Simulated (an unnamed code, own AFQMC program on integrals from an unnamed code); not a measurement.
**SiGeH (quartet): quantum Monte Carlo beside coupled cluster, cc-pVQZ**

How near does AFQMC come to the top of the ladder for SiGeH (quartet)?

The runs use the unnamed code, Gaussian basis, and an in-house AFQMC program on its integrals; all values are calculated; cc-pVQZ, frozen cores.

Plan: CCSD(T) on ROHF; PBE (unrestricted); r2SCAN (unrestricted); PBE0 (unrestricted); B3LYP (unrestricted); wB97M-V (unrestricted); B2PLYP (unrestricted); Phaseless AFQMC, CISD trial on ROHF; CCSD(T) on UHF; Phaseless AFQMC, CISD trial on UHF.

1 further run of the same task is left out (it didn't finish).

## (1) The system

The geometry is a PBE0/def2-TZVP stationary point (not a proven minimum) of the parent state, kept for this charge and spin. No spin-orbit coupling is included. The filled d shell of Ge may be among the frozen orbitals whatever the setting's name suggests; the logs give the count.

3 atoms, charge 0, spin multiplicity 4.

Atoms are counted from 1 here; the program's logs count them from 0.

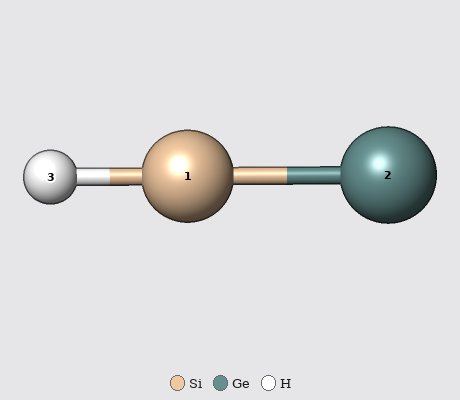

The structure; silicon light orange, germanium teal, hydrogen white; atoms are numbered from 1 in the order of the file.

## (2) CCSD(T) on ROHF

Contents of in.yaml:

```yaml
crystal:
  periodic: [false, false, false]
  atoms:
    - {symbol: Si, position_ang: [0.000000, 0.000000, 0.231514]}
    - {symbol: Ge, position_ang: [0.000000, 0.000000, -1.958437]}
    - {symbol: H, position_ang: [0.000000, 0.000000, 1.726924]}
basis:
  gaussian: {orbitals: cc-pVQZ}
magnetization: {spin_polarized: false, initial_magnetization: 3}
correlation: {method: ccsd_t, electrons: outside_noble_gas, hamiltonian_folder: ham}
```

Launch:

```sh
dft run in.yaml --threads 1 --pin off --events-out ev --progress --plain --max-ram 24576MiB --backend cuda --devices 0, --max-vram 18GiB
```

What it wrote (excerpt; [...] marks lines left out):

```text
Functional definition: HF
  name "HF"
  cite "Fock, Z. Phys. 61, 126 (1930) doi:10.1007/BF01340294"
  parent pbe
[...]
960 factors; integrals over basis functions are off by at most 1.3e-3 eV
[...]
mean field -64349.40539885 eV, -2364.7970308142 hartree, gradient 2.2e-6 eV, S^2 3.750000; 11 other end points of the search recorded, 0 dependent functions left out
[...]
determinant -64349.40539885 eV, -2364.7970308142 hartree, with singles and doubles -64355.15895971 eV, -2365.0084702758 hartree
determinant -64348.32764419 eV, -2364.7574240609 hartree, with singles and doubles -64354.16957210 eV, -2364.9721109518 hartree
determinant -64347.50267008 eV, -2364.7271068216 hartree, with singles and doubles -64353.44257465 eV, -2364.9453942883 hartree
determinant -64346.97054535 eV, -2364.7075515986 hartree, with singles and doubles -64352.90698030 eV, -2364.9257115588 hartree
determinant -64346.22591020 eV, -2364.6801867616 hartree, with singles and doubles -64352.48706406 eV, -2364.9102799219 hartree
19 core orbitals not correlated: weight in the atoms' cores, before any rotation towards them, 1.000 or more for the frozen orbitals, at most 0.000 for the correlated occupied ones
reference -64349.40539885 eV, -2364.7970308142 hartree; 6, 3 occupied and 132, 135 virtual orbitals, 960 factors
second order -4.70512335 eV of doubles, -0.13370469 eV of singles
cycle   1  -5.55756185 eV  change   -3.9e-1 eV  update   2.3e-2
[...]
cycle   9  -5.57621906 eV  change    3.6e-6 eV  update   7.0e-6
perturbative correction -0.28567654 eV, -0.0104984194 hartree
Total energy: -64355.26729445 eV, -2365.0124515041 hartree
```

Run time: 18 s. Hardware: 1 × H100 (card shared with other runs) with 1 thread, shared host; peak host memory 2.1 GiB.

From the report: correlation -5.8619 eV; T1 0.026; largest double amplitude 0.04.

This run also writes the integrals to the folder ham.

## (3) PBE (unrestricted)

Contents of in.yaml:

```yaml
crystal:
  periodic: [false, false, false]
  atoms:
    - {symbol: Si, position_ang: [0.000000, 0.000000, 0.231514]}
    - {symbol: Ge, position_ang: [0.000000, 0.000000, -1.958437]}
    - {symbol: H, position_ang: [0.000000, 0.000000, 1.726924]}
basis:
  gaussian: {orbitals: cc-pVQZ}
magnetization: {spin_polarized: true, initial_magnetization: 3}
hamiltonian: {xc: {name: PBE}}
output: {orbitals: {seedname: orbitals}}
```

Launch:

```sh
dft run in.yaml --threads 1 --pin off --events-out ev --progress --plain --max-ram 8192MiB --backend cpu
```

What it wrote:

```text
Functional definition: PBE
  name "PBE"
  cite "Perdew, Burke & Ernzerhof, Phys. Rev. Lett. 77, 3865 (1996) doi:10.1103/PhysRevLett.77.3865"
  parent pbe
  parameter kappa = 0.804
  parameter beta = 0.06672455060314922
  exchange = pbe_x(kappa = kappa, mu = beta*pi^2/3)
  correlation = pbe_c(beta = beta)
766 factors; their error is unknown
mean field evaluation 1: about -64395.6817 eV, gradient 1.4e1 eV
mean field evaluation 2: about -64395.6418 eV, gradient 1.5e1 eV
mean field evaluation 4: about -64396.6005 eV, gradient 1.1e0 eV
mean field evaluation 8: about -64396.6094 eV, gradient 2.7e-2 eV
mean field evaluation 16: about -64396.6094 eV, gradient 1.6e-4 eV
mean field evaluation 32: about -64396.6094 eV, gradient 5.1e-2 eV
mean field evaluation 64: about -64394.2580 eV, gradient 1.1e0 eV
mean field -64396.60938101 eV, -2366.5317451625 hartree, gradient 2.4e-5 eV, S^2 3.762705; 11 other end points of the search recorded, 0 dependent functions left out
reference -64396.60941989 eV, -2366.5317465913 hartree; 25, 22 occupied and 132, 135 virtual orbitals, 766 factors
Total energy: -64396.60941989 eV, -2366.5317465913 hartree
```

Wall time 25 s (1 thread, shared host); peak memory 2.1 GiB.

From the report: ⟨S²⟩ of the determinant 3.763 (pure quartet: 3.75).

## (4) r2SCAN (unrestricted)

Edit in.yaml of step 3 so:

```diff
@@ -9,3 +9,2 @@
 magnetization: {spin_polarized: true, initial_magnetization: 3}
-hamiltonian: {xc: {name: PBE}}
-output: {orbitals: {seedname: orbitals}}
+hamiltonian: {xc: {name: r2SCAN}}
```

Same command.

What it wrote (excerpt; [...] marks lines left out):

```text
Functional definition: r2SCAN
  name "r2SCAN"
  cite "Furness, Kaplan, Ning, Perdew & Sun, J. Phys. Chem. Lett. 11, 8208 (2020) doi:10.1021/acs.jpclett.0c02405"
  cite "Furness, Kaplan, Ning, Perdew & Sun, J. Phys. Chem. Lett. 11, 9248 (2020) doi:10.1021/acs.jpclett.0c03077"
  parent r2scan
[...]
766 factors; their error is unknown
[...]
mean field -64408.16130600 eV, -2366.9562705758 hartree, gradient 7.8e-5 eV, S^2 3.782016; 6 other end points of the search recorded, 0 dependent functions left out
reference -64408.16132292 eV, -2366.9562711974 hartree; 25, 22 occupied and 132, 135 virtual orbitals, 766 factors
Total energy: -64408.16132292 eV, -2366.9562711974 hartree
```

Wall time 25 s (1 thread, shared host); peak memory 2.4 GiB.

From the report: ⟨S²⟩ of the determinant 3.782 (pure quartet: 3.75).

## (5) PBE0 (unrestricted)

Edit in.yaml of step 4 so:

```diff
@@ -9,2 +9,3 @@
 magnetization: {spin_polarized: true, initial_magnetization: 3}
-hamiltonian: {xc: {name: r2SCAN}}
+hamiltonian: {xc: {name: PBE0}}
+output: {orbitals: {seedname: orbitals}}
```

The command is unchanged.

What it wrote:

```text
Functional definition: PBE0
  name "PBE0"
  cite "Adamo & Barone, J. Chem. Phys. 110, 6158 (1999) doi:10.1063/1.478522"
  cite "Perdew, Burke & Ernzerhof, Phys. Rev. Lett. 77, 3865 (1996) doi:10.1103/PhysRevLett.77.3865"
  parent pbe
  parameter a = 0.25
  parameter kappa = 0.804
  parameter beta = 0.06672455060314922
  exchange = (1 - a)*pbe_x(kappa = kappa, mu = beta*pi^2/3) + a*exact_x
  correlation = pbe_c(beta = beta)
866 factors; their error is unknown
mean field evaluation 1: about -64398.0306 eV, gradient 8.8e0 eV
mean field evaluation 2: about -64398.2757 eV, gradient 6.4e0 eV
mean field evaluation 4: about -64398.4608 eV, gradient 4.7e-1 eV
mean field evaluation 8: about -64398.7144 eV, gradient 1.7e-2 eV
mean field evaluation 16: about -64398.7144 eV, gradient 5.6e-5 eV
mean field -64398.71437362 eV, -2366.6091022140 hartree, gradient 2.7e-5 eV, S^2 3.769369; 2 other end points of the search recorded, 0 dependent functions left out
reference -64398.71440313 eV, -2366.6091032985 hartree; 25, 22 occupied and 132, 135 virtual orbitals, 866 factors
Total energy: -64398.71440313 eV, -2366.6091032985 hartree
```

Wall time 9.5 s (1 thread, shared host); peak memory 2.4 GiB.

From the report: ⟨S²⟩ of the determinant 3.769 (pure quartet: 3.75).

## (6) B3LYP (unrestricted)

Edit in.yaml of step 5 so:

```diff
@@ -9,3 +9,2 @@
 magnetization: {spin_polarized: true, initial_magnetization: 3}
-hamiltonian: {xc: {name: PBE0}}
-output: {orbitals: {seedname: orbitals}}
+hamiltonian: {xc: {name: B3LYP}}
```

The command is unchanged.

What it wrote (excerpt; [...] marks lines left out):

```text
Functional definition: B3LYP
  name "B3LYP"
  cite "Stephens, Devlin, Chabalowski & Frisch, J. Phys. Chem. 98, 11623 (1994) doi:10.1021/j100096a001"
  cite "Becke, Phys. Rev. A 38, 3098 (1988) doi:10.1103/PhysRevA.38.3098"
  cite "Lee, Yang & Parr, Phys. Rev. B 37, 785 (1988) doi:10.1103/PhysRevB.37.785"
  cite "Vosko, Wilk & Nusair, Can. J. Phys. 58, 1200 (1980) doi:10.1139/p80-159"
[...]
859 factors; their error is unknown
[...]
mean field -64410.88506410 eV, -2367.0563668396 hartree, gradient 4.2e-5 eV, S^2 3.761811; 2 other end points of the search recorded, 0 dependent functions left out
reference -64410.88526339 eV, -2367.0563741636 hartree; 25, 22 occupied and 132, 135 virtual orbitals, 859 factors
Total energy: -64410.88526339 eV, -2367.0563741636 hartree
```

It took 9 s on 1 thread, shared host; peak memory 2.4 GiB.

From the report: ⟨S²⟩ of the determinant 3.762 (pure quartet: 3.75).

## (7) wB97M-V (unrestricted)

Edit in.yaml of step 6 so:

```diff
@@ -9,2 +9,3 @@
 magnetization: {spin_polarized: true, initial_magnetization: 3}
-hamiltonian: {xc: {name: B3LYP}}
+hamiltonian: {xc: {name: wB97M-V}}
+output: {orbitals: {seedname: orbitals}}
```

Same command.

What it wrote (excerpt; [...] marks lines left out):

```text
Functional definition: wB97M-V
  name "wB97M-V"
  cite "Mardirossian & Head-Gordon, J. Chem. Phys. 144, 214110 (2016) doi:10.1063/1.4952647"
  cite "Becke, J. Chem. Phys. 107, 8554 (1997) doi:10.1063/1.475007"
  cite "Vydrov & Van Voorhis, J. Chem. Phys. 133, 244103 (2010) doi:10.1063/1.3521275"
  # Of w^i u^j: cxij and so on, Table III.
[...]
  gx(w, u) = 1 - cx + cx01*u + cx10*w
  gss(w, u) = css00 + css04*u^4 + css10*w + css20*w^2 + css43*w^4*u^3
  gos(w, u) = cos00 + cos10*w + (cos20 + cos21*u)*w^2 + (cos60 + cos61*u)*w^6
[...]
      + integral(e_c_pw_mod_opposite_spin*gos(b97_w_opposite, b97_u_opposite)) + vv10(b, c)
836 factors; their error is unknown
170 factors; integrals over basis functions are off by at most 6.6e-5 eV
[...]
mean field -64405.23526593 eV, -2366.8487405864 hartree, gradient 2.6e-5 eV, S^2 3.758984; 1 other end points of the search recorded, 0 dependent functions left out
reference -64405.23530427 eV, -2366.8487419954 hartree; 25, 22 occupied and 132, 135 virtual orbitals, 836 factors
Total energy: -64405.23530427 eV, -2366.8487419954 hartree
```

It took 27 s on 1 thread, shared host; peak memory 2.4 GiB.

From the report: ⟨S²⟩ of the determinant 3.759 (pure quartet: 3.75).

## (8) B2PLYP (unrestricted)

Edit in.yaml of step 7 so:

```diff
@@ -9,3 +9,3 @@
 magnetization: {spin_polarized: true, initial_magnetization: 3}
-hamiltonian: {xc: {name: wB97M-V}}
-output: {orbitals: {seedname: orbitals}}
+hamiltonian: {xc: {name: B2PLYP}}
+correlation: {electrons: outside_noble_gas}
```

Same command.

What it wrote (excerpt; [...] marks lines left out):

```text
Functional definition: B2PLYP
  name "B2PLYP"
  cite "Grimme, J. Chem. Phys. 124, 034108 (2006) doi:10.1063/1.2148954"
  cite "Becke, Phys. Rev. A 38, 3098 (1988) doi:10.1103/PhysRevA.38.3098"
  cite "Lee, Yang & Parr, Phys. Rev. B 37, 785 (1988) doi:10.1103/PhysRevB.37.785"
[...]
960 factors; integrals over basis functions are off by at most 1.3e-3 eV
[...]
mean field -64392.98522016 eV, -2366.3985597079 hartree, gradient 2.7e-6 eV, S^2 3.776367; 3 other end points of the search recorded, 0 dependent functions left out
19 core orbitals not correlated: weight in the atoms' cores, before any rotation towards them, 0.999 or more for the frozen orbitals, at most 0.000 for the correlated occupied ones
reference -64392.98534587 eV, -2366.3985643275 hartree; 6, 3 occupied and 132, 135 virtual orbitals, 960 factors
second order -5.75069629 eV of doubles, -0.00000000 eV of singles
Total energy: -64394.53803387 eV, -2366.4556245590 hartree
```

Run time: 15 s. Hardware: 1 thread, shared host; peak memory 2.4 GiB.

From the report: ⟨S²⟩ of the determinant 3.776 (pure quartet: 3.75).

[end of part 1 of 2]

Hardware used for the timed runs behind this: one thread (processor not recorded), plus one NVIDIA H100 GPU for one of the runs. Some GPUs were shared, and the unnamed code was a development build.
